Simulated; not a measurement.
# AlH₂O (quartet): wB97M-V, B2PLYP over vertical spin and charge gaps, def2-QZVPP

Aim: run AlH₂O (quartet) with these functionals over vertical spin and charge gaps, and hold them against the top wave-function level at the same points.

Computed with an electronic-structure code, Gaussian basis. Level: def2-QZVPP, all electrons in the functionals, frozen cores in the correlation of double hybrids and RPA.

Plan: wB97M-V, B2PLYP, at charge 0, quartet; charge 0, doublet; charge 0, sextet; charge 1, triplet; charge 1, quintet.

### 1 The system

The geometry is a PBE0/def2-TZVP stationary point (not a proven minimum).

4 atoms, charge 0, spin multiplicity 4.

Atoms are counted from 1 here; the program's logs count them from 0.

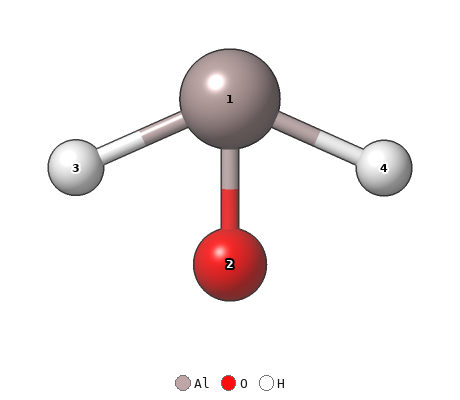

The geometry (aluminium light grey, oxygen red, hydrogen white); atoms are numbered from 1 in the order of the file.

As a file:

| atom | x (Å) | y (Å) | z (Å) |
| --- | --- | --- | --- |
| Al1 | 0.0000 | 0.0000 | 0.6535 |
| O2 | 0.0000 | 0.0000 | -1.0930 |
| H3 | 0.0000 | -1.6221 | -0.0723 |
| H4 | 0.0000 | 1.6221 | -0.0723 |

No dispersion term is added; wB97M-V holds VV10 nonlocal correlation.

The geometry shown and the zero of energy belong to the point charge 0, quartet. The yardstick, UCCSD(T), and other wave-function levels (R restricted, U unrestricted, valence and pair active spaces) come from earlier runs.

### 2 wB97M-V, charge 0, quartet

Input file in.yaml:

```yaml
crystal:
  periodic: [false, false, false]
  atoms:
    - {symbol: Al, position_ang: [0.000000, 0.000000, 0.653528]}
    - {symbol: O, position_ang: [0.000000, 0.000000, -1.093006]}
    - {symbol: H, position_ang: [0.000000, -1.622098, -0.072304]}
    - {symbol: H, position_ang: [0.000000, 1.622098, -0.072304]}
basis:
  gaussian: {orbitals: "def2-QZVPP.json"}
magnetization: {spin_polarized: true, initial_magnetization: 3}
hamiltonian: {xc: {name: wB97M-V}}
output: {orbitals: {seedname: orbitals}}
```

Launch:

```bash
> dft run in.yaml --threads 1 --pin off --events-out ev --progress --plain --max-ram 2393MiB
```

The log of the run:

```text
Functional definition: wB97M-V
  name "wB97M-V"
  cite "Mardirossian & Head-Gordon, J. Chem. Phys. 144, 214110 (2016) doi:10.1063/1.4952647"
  cite "Becke, J. Chem. Phys. 107, 8554 (1997) doi:10.1063/1.475007"
  cite "Vydrov & Van Voorhis, J. Chem. Phys. 133, 244103 (2010) doi:10.1063/1.3521275"
  # Of w^i u^j: cxij and so on, Table III.
  parameter omega = 0.3/bohr
  parameter cx = 0.15
  parameter cx01 = 1.007
  parameter cx10 = 0.259
  parameter css00 = 0.443
  parameter css04 = -1.437
  parameter css10 = -4.535
  parameter css20 = -3.390
  parameter css43 = 4.278
  parameter cos00 = 1.000
  parameter cos10 = 1.358
  parameter cos20 = 2.924
  parameter cos21 = -8.812
  parameter cos60 = -1.390
  parameter cos61 = 9.142
  parameter b = 6.0
  parameter c = 0.01
  gx(w, u) = 1 - cx + cx01*u + cx10*w
  gss(w, u) = css00 + css04*u^4 + css10*w + css20*w^2 + css43*w^4*u^3
  gos(w, u) = cos00 + cos10*w + (cos20 + cos21*u)*w^2 + (cos60 + cos61*u)*w^6
  exchange = spin_sum(e_x_unif_sr(omega)*gx(b97_w, b97_u_x)) + cx*exact_x_sr(omega) + exact_x_lr(omega)
  correlation = spin_sum(e_c_pw_mod_same_spin*gss(b97_w, b97_u_same))
      + integral(e_c_pw_mod_opposite_spin*gos(b97_w_opposite, b97_u_opposite)) + vv10(b, c)
668 factors; their error is unknown
181 factors; integrals over basis functions are off by at most 3.1e-5 eV
mean field evaluation 1: about -8667.0078 eV, gradient 3.0e1 eV
mean field evaluation 2: about -8660.5862 eV, gradient 5.1e1 eV
mean field evaluation 4: about -8670.6191 eV, gradient 6.5e-1 eV
mean field evaluation 8: about -8670.6285 eV, gradient 5.6e-2 eV
mean field evaluation 16: about -8670.6304 eV, gradient 8.3e-4 eV
mean field -8670.63035401 eV, -318.6397883454 hartree, gradient 4.7e-6 eV, S^2 3.769473; 1 other end points of the search recorded, 0 dependent functions left out
reference -8670.63040704 eV, -318.6397902944 hartree; 13, 10 occupied and 174, 177 virtual orbitals, 668 factors
Total energy: -8670.63040704 eV, -318.6397902944 hartree
```

It took 42 s on 1 thread of Arm Neoverse V1, shared host; peak memory 0.55 GiB.

From the report: ⟨S²⟩ of the determinant 3.769 (pure quartet: 3.75).

### 3 wB97M-V, charge 0, doublet

Changes to in.yaml since step 2:

```diff
@@ -9,3 +9,3 @@
   gaussian: {orbitals: "def2-QZVPP.json"}
-magnetization: {spin_polarized: true, initial_magnetization: 3}
+magnetization: {spin_polarized: true, initial_magnetization: 1}
 hamiltonian: {xc: {name: wB97M-V}}
```

Same command.

The log of the run:

```text
Functional definition: wB97M-V
  name "wB97M-V"
  cite "Mardirossian & Head-Gordon, J. Chem. Phys. 144, 214110 (2016) doi:10.1063/1.4952647"
  cite "Becke, J. Chem. Phys. 107, 8554 (1997) doi:10.1063/1.475007"
  cite "Vydrov & Van Voorhis, J. Chem. Phys. 133, 244103 (2010) doi:10.1063/1.3521275"
  # Of w^i u^j: cxij and so on, Table III.
  parameter omega = 0.3/bohr
  parameter cx = 0.15
  parameter cx01 = 1.007
  parameter cx10 = 0.259
  parameter css00 = 0.443
  parameter css04 = -1.437
  parameter css10 = -4.535
  parameter css20 = -3.390
  parameter css43 = 4.278
  parameter cos00 = 1.000
  parameter cos10 = 1.358
  parameter cos20 = 2.924
  parameter cos21 = -8.812
  parameter cos60 = -1.390
  parameter cos61 = 9.142
  parameter b = 6.0
  parameter c = 0.01
  gx(w, u) = 1 - cx + cx01*u + cx10*w
  gss(w, u) = css00 + css04*u^4 + css10*w + css20*w^2 + css43*w^4*u^3
  gos(w, u) = cos00 + cos10*w + (cos20 + cos21*u)*w^2 + (cos60 + cos61*u)*w^6
  exchange = spin_sum(e_x_unif_sr(omega)*gx(b97_w, b97_u_x)) + cx*exact_x_sr(omega) + exact_x_lr(omega)
  correlation = spin_sum(e_c_pw_mod_same_spin*gss(b97_w, b97_u_same))
      + integral(e_c_pw_mod_opposite_spin*gos(b97_w_opposite, b97_u_opposite)) + vv10(b, c)
668 factors; their error is unknown
181 factors; integrals over basis functions are off by at most 3.1e-5 eV
mean field evaluation 1: about -8661.8559 eV, gradient 4.8e1 eV
mean field evaluation 2: about -8559.6262 eV, gradient 1.2e2 eV
mean field evaluation 4: about -8672.0542 eV, gradient 2.8e0 eV
mean field evaluation 8: about -8672.2108 eV, gradient 1.5e-1 eV
mean field evaluation 16: about -8672.2131 eV, gradient 2.8e-3 eV
mean field evaluation 32: about -8671.9458 eV, gradient 1.8e0 eV
mean field -8672.21310932 eV, -318.6979535305 hartree, gradient 4.3e-5 eV, S^2 0.773135; 3 other end points of the search recorded, 0 dependent functions left out
reference -8672.21316221 eV, -318.6979554739 hartree; 12, 11 occupied and 175, 176 virtual orbitals, 668 factors
Total energy: -8672.21316221 eV, -318.6979554739 hartree
```

Run time: 28 s. Hardware: 1 thread of Arm Neoverse V1, shared host; peak memory 0.45 GiB.

From the report: ⟨S²⟩ of the determinant 0.773 (pure doublet: 0.75).

From charge 0, quartet: -152.7 kJ/mol.

### 4 wB97M-V, charge 0, sextet

Changes to in.yaml since step 3:

```diff
@@ -9,3 +9,3 @@
   gaussian: {orbitals: "def2-QZVPP.json"}
-magnetization: {spin_polarized: true, initial_magnetization: 1}
+magnetization: {spin_polarized: true, initial_magnetization: 5}
 hamiltonian: {xc: {name: wB97M-V}}
```

Same command.

The log of the run:

```text
Functional definition: wB97M-V
  name "wB97M-V"
  cite "Mardirossian & Head-Gordon, J. Chem. Phys. 144, 214110 (2016) doi:10.1063/1.4952647"
  cite "Becke, J. Chem. Phys. 107, 8554 (1997) doi:10.1063/1.475007"
  cite "Vydrov & Van Voorhis, J. Chem. Phys. 133, 244103 (2010) doi:10.1063/1.3521275"
  # Of w^i u^j: cxij and so on, Table III.
  parameter omega = 0.3/bohr
  parameter cx = 0.15
  parameter cx01 = 1.007
  parameter cx10 = 0.259
  parameter css00 = 0.443
  parameter css04 = -1.437
  parameter css10 = -4.535
  parameter css20 = -3.390
  parameter css43 = 4.278
  parameter cos00 = 1.000
  parameter cos10 = 1.358
  parameter cos20 = 2.924
  parameter cos21 = -8.812
  parameter cos60 = -1.390
  parameter cos61 = 9.142
  parameter b = 6.0
  parameter c = 0.01
  gx(w, u) = 1 - cx + cx01*u + cx10*w
  gss(w, u) = css00 + css04*u^4 + css10*w + css20*w^2 + css43*w^4*u^3
  gos(w, u) = cos00 + cos10*w + (cos20 + cos21*u)*w^2 + (cos60 + cos61*u)*w^6
  exchange = spin_sum(e_x_unif_sr(omega)*gx(b97_w, b97_u_x)) + cx*exact_x_sr(omega) + exact_x_lr(omega)
  correlation = spin_sum(e_c_pw_mod_same_spin*gss(b97_w, b97_u_same))
      + integral(e_c_pw_mod_opposite_spin*gos(b97_w_opposite, b97_u_opposite)) + vv10(b, c)
668 factors; their error is unknown
181 factors; integrals over basis functions are off by at most 3.1e-5 eV
mean field evaluation 1: about -8664.7098 eV, gradient 8.5e0 eV
mean field evaluation 2: about -8665.4088 eV, gradient 9.1e0 eV
mean field evaluation 4: about -8665.8124 eV, gradient 1.3e0 eV
mean field evaluation 8: about -8665.8562 eV, gradient 5.1e-2 eV
mean field evaluation 16: about -8665.8579 eV, gradient 1.5e-4 eV
mean field -8665.85785577 eV, -318.4644022701 hartree, gradient 2.3e-5 eV, S^2 8.760408; 1 other end points of the search recorded, 0 dependent functions left out
reference -8665.85790511 eV, -318.4644040832 hartree; 14, 9 occupied and 173, 178 virtual orbitals, 668 factors
Total energy: -8665.85790511 eV, -318.4644040832 hartree
```

Wall time 40 s (1 thread of Arm Neoverse V1, shared host); peak memory 0.55 GiB.

From the report: ⟨S²⟩ of the determinant 8.760 (pure sextet: 8.75).

From charge 0, quartet: +460.5 kJ/mol.

### 5 wB97M-V, charge 1, triplet

Changes to in.yaml since step 4:

```diff
@@ -9,3 +9,4 @@
   gaussian: {orbitals: "def2-QZVPP.json"}
-magnetization: {spin_polarized: true, initial_magnetization: 5}
+total_charge: 1
+magnetization: {spin_polarized: true, initial_magnetization: 2}
 hamiltonian: {xc: {name: wB97M-V}}
```

Same command.

The log of the run:

```text
Functional definition: wB97M-V
  name "wB97M-V"
  cite "Mardirossian & Head-Gordon, J. Chem. Phys. 144, 214110 (2016) doi:10.1063/1.4952647"
  cite "Becke, J. Chem. Phys. 107, 8554 (1997) doi:10.1063/1.475007"
  cite "Vydrov & Van Voorhis, J. Chem. Phys. 133, 244103 (2010) doi:10.1063/1.3521275"
  # Of w^i u^j: cxij and so on, Table III.
  parameter omega = 0.3/bohr
  parameter cx = 0.15
  parameter cx01 = 1.007
  parameter cx10 = 0.259
  parameter css00 = 0.443
  parameter css04 = -1.437
  parameter css10 = -4.535
  parameter css20 = -3.390
  parameter css43 = 4.278
  parameter cos00 = 1.000
  parameter cos10 = 1.358
  parameter cos20 = 2.924
  parameter cos21 = -8.812
  parameter cos60 = -1.390
  parameter cos61 = 9.142
  parameter b = 6.0
  parameter c = 0.01
  gx(w, u) = 1 - cx + cx01*u + cx10*w
  gss(w, u) = css00 + css04*u^4 + css10*w + css20*w^2 + css43*w^4*u^3
  gos(w, u) = cos00 + cos10*w + (cos20 + cos21*u)*w^2 + (cos60 + cos61*u)*w^6
  exchange = spin_sum(e_x_unif_sr(omega)*gx(b97_w, b97_u_x)) + cx*exact_x_sr(omega) + exact_x_lr(omega)
  correlation = spin_sum(e_c_pw_mod_same_spin*gss(b97_w, b97_u_same))
      + integral(e_c_pw_mod_opposite_spin*gos(b97_w_opposite, b97_u_opposite)) + vv10(b, c)
668 factors; their error is unknown
181 factors; integrals over basis functions are off by at most 3.1e-5 eV
mean field evaluation 1: about -8636.2986 eV, gradient 8.1e1 eV
mean field evaluation 2: about -8458.4260 eV, gradient 1.4e2 eV
mean field evaluation 4: about -8661.1648 eV, gradient 1.1e1 eV
mean field evaluation 8: about -8662.5795 eV, gradient 2.4e-1 eV
mean field evaluation 16: about -8662.5816 eV, gradient 5.7e-3 eV
mean field evaluation 32: about -8662.3462 eV, gradient 2.9e0 eV
mean field -8662.58163905 eV, -318.3440035264 hartree, gradient 9.8e-6 eV, S^2 2.016828; 2 other end points of the search recorded, 0 dependent functions left out
reference -8662.58168524 eV, -318.3440052238 hartree; 12, 10 occupied and 175, 177 virtual orbitals, 668 factors
Total energy: -8662.58168524 eV, -318.3440052238 hartree
```

It took 39 s on 1 thread of Arm Neoverse V1, shared host; peak memory 0.55 GiB.

From the report: ⟨S²⟩ of the determinant 2.017 (pure triplet: 2.00).

From charge 0, quartet: +776.6 kJ/mol.

### 6 wB97M-V, charge 1, quintet

Changes to in.yaml since step 5:

```diff
@@ -10,3 +10,3 @@
 total_charge: 1
-magnetization: {spin_polarized: true, initial_magnetization: 2}
+magnetization: {spin_polarized: true, initial_magnetization: 4}
 hamiltonian: {xc: {name: wB97M-V}}
```

Launched as before.

The log of the run:

```text
Functional definition: wB97M-V
  name "wB97M-V"
  cite "Mardirossian & Head-Gordon, J. Chem. Phys. 144, 214110 (2016) doi:10.1063/1.4952647"
  cite "Becke, J. Chem. Phys. 107, 8554 (1997) doi:10.1063/1.475007"
  cite "Vydrov & Van Voorhis, J. Chem. Phys. 133, 244103 (2010) doi:10.1063/1.3521275"
  # Of w^i u^j: cxij and so on, Table III.
  parameter omega = 0.3/bohr
  parameter cx = 0.15
  parameter cx01 = 1.007
  parameter cx10 = 0.259
  parameter css00 = 0.443
  parameter css04 = -1.437
  parameter css10 = -4.535
  parameter css20 = -3.390
  parameter css43 = 4.278
  parameter cos00 = 1.000
  parameter cos10 = 1.358
  parameter cos20 = 2.924
  parameter cos21 = -8.812
  parameter cos60 = -1.390
  parameter cos61 = 9.142
  parameter b = 6.0
  parameter c = 0.01
  gx(w, u) = 1 - cx + cx01*u + cx10*w
  gss(w, u) = css00 + css04*u^4 + css10*w + css20*w^2 + css43*w^4*u^3
  gos(w, u) = cos00 + cos10*w + (cos20 + cos21*u)*w^2 + (cos60 + cos61*u)*w^6
  exchange = spin_sum(e_x_unif_sr(omega)*gx(b97_w, b97_u_x)) + cx*exact_x_sr(omega) + exact_x_lr(omega)
  correlation = spin_sum(e_c_pw_mod_same_spin*gss(b97_w, b97_u_same))
      + integral(e_c_pw_mod_opposite_spin*gos(b97_w_opposite, b97_u_opposite)) + vv10(b, c)
668 factors; their error is unknown
181 factors; integrals over basis functions are off by at most 3.1e-5 eV
mean field evaluation 1: about -8652.3243 eV, gradient 4.6e1 eV
mean field evaluation 2: about -8645.4027 eV, gradient 6.0e1 eV
mean field evaluation 4: about -8659.8402 eV, gradient 9.1e-1 eV
mean field evaluation 8: about -8659.8492 eV, gradient 4.9e-2 eV
mean field evaluation 16: about -8659.8508 eV, gradient 4.8e-4 eV
mean field -8659.85084294 eV, -318.2436486204 hartree, gradient 3.2e-5 eV, S^2 6.013272; 1 other end points of the search recorded, 0 dependent functions left out
reference -8659.85088856 eV, -318.2436502969 hartree; 13, 9 occupied and 174, 178 virtual orbitals, 668 factors
Total energy: -8659.85088856 eV, -318.2436502969 hartree
```

Run time: 41 s. Hardware: 1 thread of Arm Neoverse V1, shared host; peak memory 0.54 GiB.

From the report: ⟨S²⟩ of the determinant 6.013 (pure quintet: 6.00).

From charge 0, quartet: +1040.1 kJ/mol.

[end of part 1 of 2]
